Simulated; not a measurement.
# How much light does one layer of ZnBr₂ absorb?

A sheet of ZnBr₂, a = 3.798 Å in the plane. Its cell was built from a single layer of MnBr₂, with all Mn replaced by Zn. The program computed the response with r²SCAN, for independent particles, on a mesh of 15 × 15 × 1 k-points, with Gaussian lines of 0.17 eV full width. The curve is for a free sheet in a vacuum, with light falling on it at a right angle.

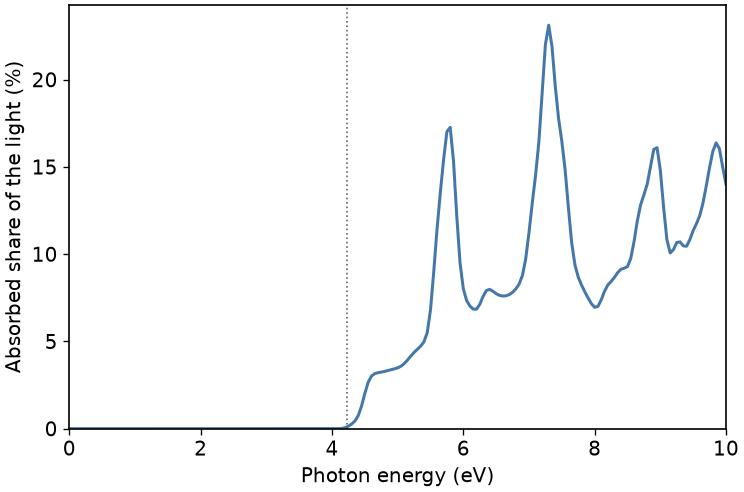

The dotted line marks the smallest vertical gap on the mesh, 4.23 eV. In the range drawn absorption is strongest at 7.3 eV, where the sheet takes up 23.1 % of the light. The first maximum lies at 5.8 eV with 17.4 %. At 5 eV it absorbs 3.5 %.

The attraction between electron and hole, which binds excitons especially strongly in sheets, is left out. Local fields are left out too. The smallest gap of all, 4.03 eV on the mesh, is indirect; the weak absorption that sets in there needs phonons and is missing here. r²SCAN as a rule gives too small a gap, which the missing attraction, strong in sheets, offsets in part. Whether the sheet is stable in this form isn't tested.

Measured cost: 25 s on 4 threads of Intel Xeon Platinum 8488C (Sapphire Rapids), shared host (SCF and optical response, r2SCAN, ZnBr2, 3 atoms, k-mesh 8×8×1, cutoff 500 eV, dense mesh 15×15×1).
